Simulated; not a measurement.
**Single-point calculation of Co4HC**

The run: single-point calculation of Co4HC (slab, 6 atoms in the cell). Method and program: DFT, PBEsol, plane waves, PAW, spin-polarised.

The structure derives from an entry of the Crystallography Open Database. Figures and captions count atoms from 1; the log counts them from 0 in places.

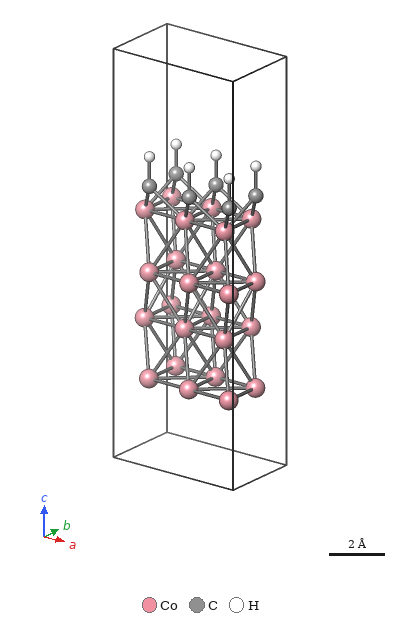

*The structure (ball-and-stick view of the 3 × 2 repeat of the cell, with the vacuum cut short, seen slightly off an axis).*

### Input file
```yaml
crystal:
  lattice:
    - [2.4564222732, 0.0, 0.0]
    - [-1.2282111366, 2.127324091, 0.0]
    - [0.0, 0.0, 26.0541203316]
  atoms:
    - { symbol: Co, position: [0.6666666666, 0.3333333333, 0.3262439834], spin: 1.94 }
    - { symbol: Co, position: [0.3333333334, 0.6666666667, 0.4024202945], spin: 1.89 }
    - { symbol: Co, position: [0.6695788, 0.3391576, 0.4787870283], spin: 1.88 }
    - { symbol: Co, position: [0.3383040667, 0.6766081334, 0.5576854863], spin: 1.92 }
    - { symbol: C, position: [-0.3281737691, -0.6563475382, 0.6021729956], spin: 1.0 }
    - { symbol: H, position: [-0.327751396, -0.655502792, 0.6444845632] }
kpoints:
  mp_grid: { grid: [12, 12, 1], shift: [0.5, 0.5, 0.0] }
hamiltonian:
  xc: pbesol
scf:
  occupations: { method: gaussian, width: 0.1 }
output:
  forces: true
  eigenvalues: true
magnetization:
  spin_polarized: true
efield:
  axis: 3
  dipole_correction: true
  ramp_width: 0.04
accuracy: high
```

Command:
```bash
dft run input.yaml --threads 2 --pin off --max-ram 5120MiB --backend cpu --events-out ev --progress --plain --runs-dir out
```

### What the program printed
```
Warning: crystal.symmetry: narrowed to the stabiliser of the k-point mesh — unitary ops 2 → 1; excluded 1 operation that carries a point of the 12×12×1 mesh (shift [0.5, 0.5, 0]) off the mesh (the run samples exactly the mesh kpoints.mp_grid names, as under crystal.symmetry.detect: false, and its converged state has the mesh's symmetry, not the crystal's; ε∞, the Born charges and the force constants of a linear response (`dielectric:` by the response, `phonons.method: dfpt`) are averaged over those of the crystal's operations that the state keeps within a tolerance, where `mesh_tensors`, `unaveraged_element` or `gamma_mean_max_change_ev_ang2` stands beside them; a row that `dielectric.field_direction` solves alone is averaged likewise, with nothing beside; a Γ-centred mesh of equal divisions is mapped onto itself by every operation and keeps the whole group, as does a half-shifted one under kpoints.further_shifts: images)
Engine: dft, x86_64-unknown-linux-gnu
Pseudopotentials: kind: paw
Pseudopotential: Co, paw, valence charge 17, recommended cutoff 420 eV (normal), Co.paw
Pseudopotential: C, paw, valence charge 4, recommended cutoff 420 eV (normal), C.paw
Pseudopotential: H, paw, valence charge 1, recommended cutoff 420 eV (normal), H.paw
Functional definition: PBEsol
  exchange = pbesol_x
  correlation = pbesol_c
Crystal: 6 atoms, lattice volume = 136.149 Å³
Basis set: ecut = 420 eV, 2577 PW (Γ), exchange–correlation on 40×40×400 points (8 copies of the dense FFT grid, shifted against one another)
Bands: 49, of which v1, the nominal top of the filled ones, is band 37 counted from 1 (36 counted from 0)
Symmetry: 1 space group operations
k-points: 72 of 144 (time reversal used)
Non-local potential: Co, projectors of the file, l = 0: 3, l = 1: 2, l = 2: 3, l = 3: 1
Non-local potential: C, projectors of the file, l = 0: 2, l = 1: 2, l = 2: 1
Non-local potential: H, projectors of the file, l = 0: 2, l = 1: 1
PAW form: soft (Blöchl's): semilocal exchange-correlation on the pseudo side does not see the compensation charge
PAW frozen core: Co, regenerated for the run's functional, and the local potential with it (the file was generated under x = pbe(κ = 0.804, μ = 0.2195149727645171), c = pbe(β = 0.06672455060314922))
PAW frozen core: C, regenerated for the run's functional, and the local potential with it (the file was generated under x = pbe(κ = 0.804, μ = 0.2195149727645171), c = pbe(β = 0.06672455060314922))
PAW one-centre angular grid: Co, 590 points (default); XC on 64 Gauss nodes
PAW one-centre angular grid: C, 110 points (default); XC on 64 Gauss nodes
PAW one-centre angular grid: H, 110 points (default); XC on 64 Gauss nodes
Initial density: superposition of atomic densities (neutral atoms: chi_scale 0, normalization atom)
Starting moments: Σ|m| = 8.63 μB on 5 of 6 sites
Initial wavefunctions: pseudopotential atomic-orbital guess
Functional: x = pbesol(κ = 0.804, μ = 0.12345679012345678), c = pbesol(β = 0.046)
SCF iter   1: F=—  HF=-20626.834886 eV  |F-HF|=—  |Δ(HF+E_count)|=         —  Δρ=8.89e-2 (↑8.89e-2 ↓4.66e-2)  dr2=1.47e1  dr2_m=3.75e0  M=5.341 μB ∫|m|=5.631 μB  β_m=0.79  ethr=3.10e-3  p=0.000 e·Å  D=6.03e-6 V/Å  ΔV_dip=-0.00 eV  dr2_dipole=1.89e0  V_vac-E_F(+/−)=7.29/7.29 eV  ⟨swp⟩=13.0  Hψ=41258  notcnv=0  defer=110
Mixer restart at iter 1: flushing history
efield: sawtooth ramp at fractional position 0.9654 (placed from the atoms, in the widest stretch of the axis that holds none; the zero of the levels goes with the place), width 0.0400; the density the first Hamiltonian is built on has a dipole p = 0.000 e·Å; the dipole correction subtracts the counter field D = 6.03e-6 V/Å, which shifts the + side's vacuum level by -0.00 eV against the − side's; the planar-averaged density in the ramp window peaks in size at 5.6e-6 e/Å³
preconditioner: auto → LDOS  [metal: Δε(μ)=0.003 eV  Ē_g=8.573 eV  σ=0.100 eV  W_gap=0.02  n_scr=20 (ndim 8)  ℏωp=20.4 eV  f_vac=0.576  D(μ)=3.91/eV (n_scr^D=18)]
spin=Collinear: LDOS preconditioning applied to the charge; magnetization (m = ρ↑ − ρ↓) channel mixes plain (no charge-response kernel on spin).
SCF iter   2: F=—  HF=-20626.992837 eV  |F-HF|=—  |Δ(HF+E_count)|=   1.58e-1  Δρ=2.64e-2 (↑2.64e-2 ↓1.40e-2)  dr2=2.52e0  dr2_m=2.33e-1  M=5.480 μB ∫|m|=6.040 μB  β_m=0.33  ethr=3.10e-3  p=0.035 e·Å  D=4.71e-2 V/Å  ΔV_dip=-1.23 eV  dr2_dipole=5.82e-1  V_vac-E_F(+/−)=5.07/6.30 eV  ⟨swp⟩=3.3  Hψ=15756  notcnv=0  defer=699
density mixer auto → msr1: a metal under ldos (density of states about μ 2.44 of a free-electron gas's, 20 screened modes)
SCF iter   3: F=—  HF=-20630.115579 eV  |F-HF|=—  |Δ(HF+E_count)|=    3.12e0  Δρ=1.01e-2 (↑1.01e-2 ↓9.92e-3)  dr2=7.67e-1  dr2_m=5.62e-2  M=5.501 μB ∫|m|=6.092 μB  β_m=0.42  ethr=3.10e-3  p=0.049 e·Å  D=6.45e-2 V/Å  ΔV_dip=-1.68 eV  dr2_dipole=2.27e-1  V_vac-E_F(+/−)=4.13/5.81 eV  ⟨swp⟩=2.8  Hψ=11431  notcnv=0  defer=696
SCF iter   4: F=—  HF=-20631.967751 eV  |F-HF|=—  |Δ(HF+E_count)|=    1.85e0  Δρ=1.09e-2 (↑1.09e-2 ↓5.66e-3)  dr2=1.69e-1  dr2_m=4.33e-2  M=5.541 μB ∫|m|=6.118 μB  β_m=0.49  ethr=1.05e-3  p=0.058 e·Å  D=7.74e-2 V/Å  ΔV_dip=-2.02 eV  dr2_dipole=1.41e-2  V_vac-E_F(+/−)=3.39/5.41 eV  ⟨swp⟩=2.7  Hψ=10854  notcnv=0  defer=703
SCF iter   5: F=—  HF=-20632.398926 eV  |F-HF|=—  |Δ(HF+E_count)|=   4.31e-1  Δρ=2.91e-3 (↑1.38e-3 ↓2.91e-3)  dr2=1.30e-2  dr2_m=2.89e-3  M=5.519 μB ∫|m|=6.046 μB  β_m=0.69  ethr=2.31e-4  p=0.059 e·Å  D=7.87e-2 V/Å  ΔV_dip=-2.05 eV  dr2_dipole=2.52e-4  V_vac-E_F(+/−)=3.21/5.26 eV  ⟨swp⟩=2.4  Hψ=14274  notcnv=0  defer=704
SCF iter   6: F=—  HF=-20632.427053 eV  |F-HF|=—  |Δ(HF+E_count)|=   2.81e-2  Δρ=1.59e-3 (↑1.59e-3 ↓1.40e-3)  dr2=1.47e-2  dr2_m=6.38e-4  M=5.503 μB ∫|m|=6.030 μB  β_m=0.66  ethr=1.78e-5  p=0.064 e·Å  D=8.56e-2 V/Å  ΔV_dip=-2.23 eV  dr2_dipole=3.80e-3  V_vac-E_F(+/−)=3.03/5.25 eV  ⟨swp⟩=2.8  Hψ=14436  notcnv=0  defer=691
SCF iter   7: F=—  HF=-20632.427185 eV  |F-HF|=—  |Δ(HF+E_count)|=   1.32e-4  Δρ=8.86e-4 (↑6.54e-4 ↓8.86e-4)  dr2=1.78e-3  dr2_m=1.39e-4  M=5.493 μB ∫|m|=6.021 μB  β_m=0.65  ethr=1.78e-5  p=0.061 e·Å  D=8.12e-2 V/Å  ΔV_dip=-2.12 eV  dr2_dipole=2.97e-6  V_vac-E_F(+/−)=3.08/5.19 eV  ⟨swp⟩=2.1  Hψ=10356  notcnv=0  defer=685
SCF iter   8: F=—  HF=-20632.427639 eV  |F-HF|=—  |Δ(HF+E_count)|=   4.54e-4  Δρ=3.77e-4 (↑2.86e-4 ↓3.77e-4)  dr2=3.75e-4  dr2_m=3.75e-5  M=5.491 μB ∫|m|=6.017 μB  β_m=0.59  ethr=2.44e-6  p=0.062 e·Å  D=8.19e-2 V/Å  ΔV_dip=-2.13 eV  dr2_dipole=3.85e-5  V_vac-E_F(+/−)=3.04/5.17 eV  ⟨swp⟩=2.8  Hψ=12932  notcnv=0  defer=691
SCF iter   9: F=—  HF=-20632.427599 eV  |F-HF|=—  |Δ(HF+E_count)|=   3.97e-5  Δρ=1.82e-4 (↑1.82e-4 ↓8.47e-5)  dr2=3.59e-5  dr2_m=1.63e-5  M=5.490 μB ∫|m|=6.016 μB  β_m=0.63  ethr=5.14e-7  p=0.061 e·Å  D=8.13e-2 V/Å  ΔV_dip=-2.12 eV  dr2_dipole=8.34e-7  V_vac-E_F(+/−)=3.05/5.17 eV  ⟨swp⟩=2.8  Hψ=13257  notcnv=0  defer=690
SCF iter  10: F=—  HF=-20632.427609 eV  |F-HF|=—  |Δ(HF+E_count)|=   1.00e-5  Δρ=1.07e-4 (↑6.04e-5 ↓1.07e-4)  dr2=2.81e-5  dr2_m=3.67e-6  M=5.490 μB ∫|m|=6.014 μB  β_m=0.56  ethr=4.92e-8  p=0.061 e·Å  D=8.10e-2 V/Å  ΔV_dip=-2.11 eV  dr2_dipole=7.15e-8  V_vac-E_F(+/−)=3.06/5.17 eV  ⟨swp⟩=2.2  Hψ=12298  notcnv=0  defer=692
SCF iter  11: F=—  HF=-20632.427609 eV  |F-HF|=—  |Δ(HF+E_count)|=   7.11e-7  Δρ=4.33e-5 (↑3.94e-5 ↓4.33e-5)  dr2=5.83e-6  dr2_m=3.85e-7  M=5.490 μB ∫|m|=6.014 μB  β_m=0.48  ethr=3.84e-8  p=0.061 e·Å  D=8.10e-2 V/Å  ΔV_dip=-2.11 eV  dr2_dipole=2.60e-7  V_vac-E_F(+/−)=3.06/5.17 eV  ⟨swp⟩=2.1  Hψ=9878  notcnv=0  defer=692
SCF iter  12: F=—  HF=-20632.427608 eV  |F-HF|=—  |Δ(HF+E_count)|=   3.13e-7  Δρ=8.45e-6 (↑6.17e-6 ↓8.45e-6)  dr2=7.42e-8  dr2_m=4.82e-8  M=5.489 μB ∫|m|=6.014 μB  β_m=0.58  ethr=7.99e-9  p=0.061 e·Å  D=8.10e-2 V/Å  ΔV_dip=-2.11 eV  dr2_dipole=3.44e-10  V_vac-E_F(+/−)=3.06/5.17 eV  ⟨swp⟩=3.0  Hψ=12900  notcnv=0  defer=692
SCF iter  13: F=—  HF=-20632.427609 eV  |F-HF|=—  |Δ(HF+E_count)|=   5.19e-7  Δρ=3.19e-6 (↑2.89e-6 ↓3.19e-6)  dr2=3.15e-8  dr2_m=6.72e-9  M=5.489 μB ∫|m|=6.014 μB  β_m=0.61  ethr=1.02e-10  p=0.061 e·Å  D=8.10e-2 V/Å  ΔV_dip=-2.11 eV  dr2_dipole=9.34e-9  V_vac-E_F(+/−)=3.06/5.17 eV  ⟨swp⟩=2.7  Hψ=12483  notcnv=0  defer=692
SCF iter  14: F=—  HF=-20632.427609 eV  |F-HF|=—  |Δ(HF+E_count)|=   7.51e-8  Δρ=4.26e-6 (↑2.49e-6 ↓4.26e-6)  dr2=1.07e-7  dr2_m=2.60e-9  M=5.489 μB ∫|m|=6.014 μB  β_m=0.62  ethr=4.32e-11  p=0.061 e·Å  D=8.10e-2 V/Å  ΔV_dip=-2.11 eV  dr2_dipole=1.42e-8  V_vac-E_F(+/−)=3.06/5.17 eV  ⟨swp⟩=2.1  Hψ=9926  notcnv=0  defer=692
SCF iter  15: F=-20632.427609 eV  HF=-20632.427609 eV  |F-HF|=1.86e-8  |Δ(HF+E_count)|=   1.89e-8  Δρ=2.44e-6 (↑1.30e-6 ↓2.44e-6)  dr2=2.12e-8  dr2_m=9.04e-10  M=5.489 μB ∫|m|=6.014 μB  ethr=4.32e-11  p=0.061 e·Å  D=8.10e-2 V/Å  ΔV_dip=-2.11 eV  dr2_dipole=2.15e-9  V_vac-E_F(+/−)=3.06/5.17 eV  ⟨swp⟩=13.8  Hψ=38703  notcnv=0
SCF 1 converged in 15 iterations: F = -20632.427609 eV  dr2 = 2.12e-8
  greatest PAW one-centre occupation: 1.002 electrons in one spin orbital (limit 2), on the Co atom at site 0 (counted from 0), in its partial waves of l = 1
```

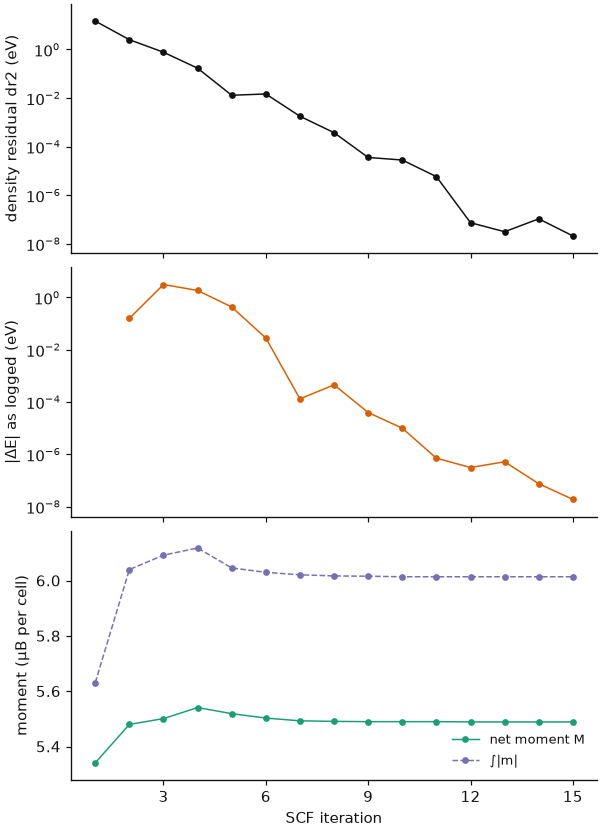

*Convergence of the self-consistent field: density residual dr2, size of the energy change and magnetic moment against the SCF iteration.*

The residual comes down, with one marked jump up, by a factor of about 3, at step 14. The net moment goes from 5.3 to 5.5 μB per cell.

```
SCF converged after 15 iterations
Magnetization: 5.4894 μB (39.2447 up, 33.7553 down)
Absolute magnetization: 6.0158 μB (∫|ρ↑−ρ↓|, with the PAW one-centre terms)
Spin contamination: 0.1028 ħ² per cell (⟨S²⟩ above its minimum at these occupations)
Per-site moments (μB) at R_I (Å): [(1.7676367664081176, 1.006229284161818), (1.7039338038813052, 1.006229284161818), (1.6175958955896597, 1.0064237101778997), (0.597549451917244, 0.7554125518899412), (-0.008422178439692419, 0.4547367570846171), (-0.000937437412992642, 0.4547367570846171)]
Free energy (F): -20632.427609 eV
Harris-Foulkes:  -20632.427609 eV  (|F-HF|=1.86e-8)
Internal energy: -20632.412944 eV  (E = F + TS)
E sigma→0 (E₀):  -20632.420277 eV
Entropy (-TS):   -0.014665 eV (-2.444 meV/atom)
Fermi energy:    4.041155 eV
Dipole field:    D = 0.081105 V/Å  (p = 0.061024 e·Å, saw-weighted, corrected)
Work function:   Φ+ = 3.0566 eV   Φ− = 5.1697 eV
Levels:          The Fermi level and band energies are counted from a zero that moves with the ramp; work functions are not
--- Per-component energies (eV) ---
  E_band       = -1999.269778
  E_kinetic    = 1923.972531
  E_local      = -193089.368858  (includes V_loc(G=0)·N_el)
  E_nonlocal   = 1850.105915
  E_hartree    = 95078.463446
  E_xc         = -689.132381
  E_vxc        = -890.987622  (∫ρ·V_xc dr)
  E_paw        = -6025.499263  (= ΣΔE_a)
  E_vpaw       = -1954.957449  (= ΣTr[D̂ρ^β])
  E_aug_tail   = -0.001164  (compensation charges beyond the density's cutoff)
  E_efield     = 0.002475  (sawtooth field / dipole correction)
  E_vefield    = 5.015366  (∫n·V_field dr)
  E_ewald      = 80318.269578
  E_core_change = 0.774777  (= ΣΔE_core)
  E_smearing   = -0.014665  (= −TS)
  E_closure    = 0.000000  (closes the sum)
  Σ components = -20632.427609   (vs F -20632.427609, Δ=0.00e0)
--- Forces (eV/Å), atoms counted from 1 ---
  atom   1  Co    -0.00063990     0.00270259     0.32497697
  atom   2  Co     0.00745580     0.01170495    -0.34304728
  atom   3  Co    -0.00659022    -0.00011662     0.02579946
  atom   4  Co    -0.00299443    -0.00269810    -0.02609144
  atom   5  C      0.00241655    -0.00615157     0.03014336
  atom   6  H      0.00035237    -0.00544138    -0.01172208
  max |Σ_I F_I| component: 5.90e-5 eV/Å
--- Band table (eV; the first three rows and the last of 144) ---
  k-point 0 ↑: bands = ["-91.8211", "-91.7574", "-91.6592", "-91.6190", "-55.3665", "-55.1857", "-55.0812", "-55.0361", "-55.0333", "-55.0162", "-54.9989", "-54.9929", "-54.8840", "-54.8822", "-54.8722", "-54.8718", "-10.9448", "-5.1708", "-4.2932", "-2.6448", "-1.4029", "0.4399", "0.7032", "0.7935", "0.9298", "1.1097", "1.2677", "1.3435", "1.3619", "1.4645", "1.4902", "1.6994", "1.7309", "2.0656", "2.1090", "2.4455", "2.4956", "2.7304", "2.9455", "3.1755", "3.2552", "4.4308", "6.4989", "7.7989", "8.9572", "9.1218", "9.3503", "9.3780", "10.4080"]
  k-point 1 ↑: bands = ["-91.8135", "-91.7512", "-91.6528", "-91.6120", "-55.3529", "-55.1850", "-55.0959", "-55.0679", "-55.0470", "-55.0365", "-55.0126", "-55.0025", "-54.9282", "-54.9246", "-54.8836", "-54.8832", "-10.5207", "-4.6768", "-3.7556", "-2.1935", "-0.9963", "0.0097", "0.5326", "0.7266", "0.9375", "0.9936", "1.0977", "1.2123", "1.4113", "1.5884", "1.6082", "1.6701", "1.8553", "1.9818", "2.0902", "2.2346", "2.4624", "2.7508", "2.9336", "3.2116", "3.8941", "5.6054", "6.9402", "8.1936", "8.4880", "9.0763", "9.5122", "9.9333", "10.9126"]
  k-point 2 ↑: bands = ["-91.8020", "-91.7418", "-91.6432", "-91.6015", "-55.3329", "-55.2019", "-55.1370", "-55.1076", "-55.0662", "-55.0567", "-55.0263", "-55.0169", "-54.9919", "-54.9817", "-54.9011", "-54.8997", "-9.7926", "-3.9186", "-2.8940", "-1.6496", "-0.6296", "-0.3815", "0.2452", "0.4322", "0.6766", "0.9652", "1.0919", "1.2000", "1.4111", "1.5315", "1.6820", "1.7990", "1.9384", "2.1630", "2.3249", "2.4497", "2.5902", "2.9033", "3.0217", "3.2562", "4.6347", "6.7081", "7.2000", "8.2928", "8.6833", "9.3861", "10.4718", "10.9343", "11.8074"]
  k-point 71 ↓: bands = ["-90.8116", "-89.7723", "-89.7024", "-89.5046", "-54.4168", "-54.3038", "-54.1896", "-53.3855", "-53.3418", "-53.2247", "-53.1819", "-53.1635", "-53.0868", "-53.0780", "-52.9304", "-52.9040", "-7.3699", "-2.7513", "-2.3449", "-0.3456", "-0.0039", "0.4217", "0.7324", "1.1602", "1.2730", "1.3860", "1.9591", "2.6650", "3.0220", "3.2029", "3.3045", "3.9232", "4.2287", "4.3038", "4.9375", "5.0297", "5.1550", "5.2530", "5.4262", "5.8101", "6.3430", "7.8472", "8.2383", "10.6475", "11.8300", "11.9612", "12.8651", "13.5929", "13.8759"]
```

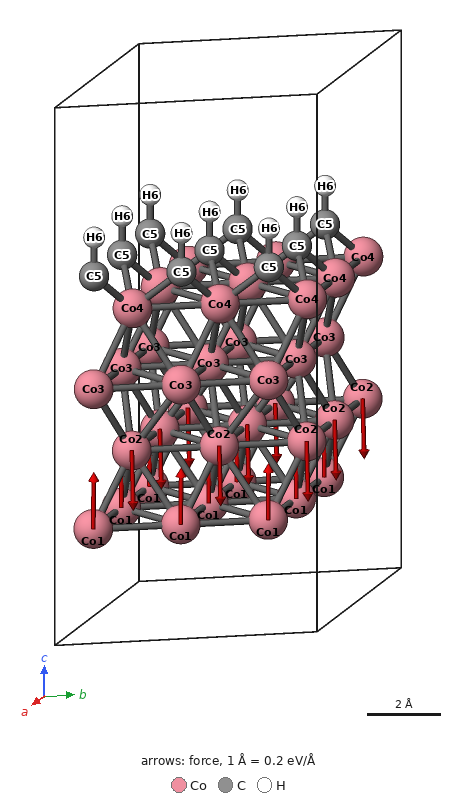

*Forces on the atoms as red arrows (ball-and-stick view of the 3 × 3 repeat of the cell, with the vacuum cut short, seen slightly off an axis; atoms are numbered from 1 in the order of the input); the smallest are left out.*

The largest act on Co2 (0.34 eV/Å); Co1 (0.32 eV/Å). The geometry is not a stationary point of this energy.

### Key numbers

```csv
quantity,value
outcome,converged
electrons treated,73
free energy,−20632.4276 eV
Fermi energy,4.041 eV
gap on the k-point mesh,none (metallic)
net moment of the cell,5.49 μB
integrated absolute moment,6.02 μB
largest force (length of the vector),0.343 eV/Å
hardware,"2 threads of Intel Xeon @ 2.50GHz (Skylake/Cascade Lake), 32 GiB of memory available, shared host"
wall time,70 s (CPU time 2.3 min)
peak memory,0.96 GiB
```

### Notes

Settings chosen away from the usual ones: kpoints.mp_grid.shift set to [0.5, 0.5, 0.0]; accuracy set to high; basis.ecutwfc removed. The program warns: the k-point mesh lowers the symmetry that the run can use.
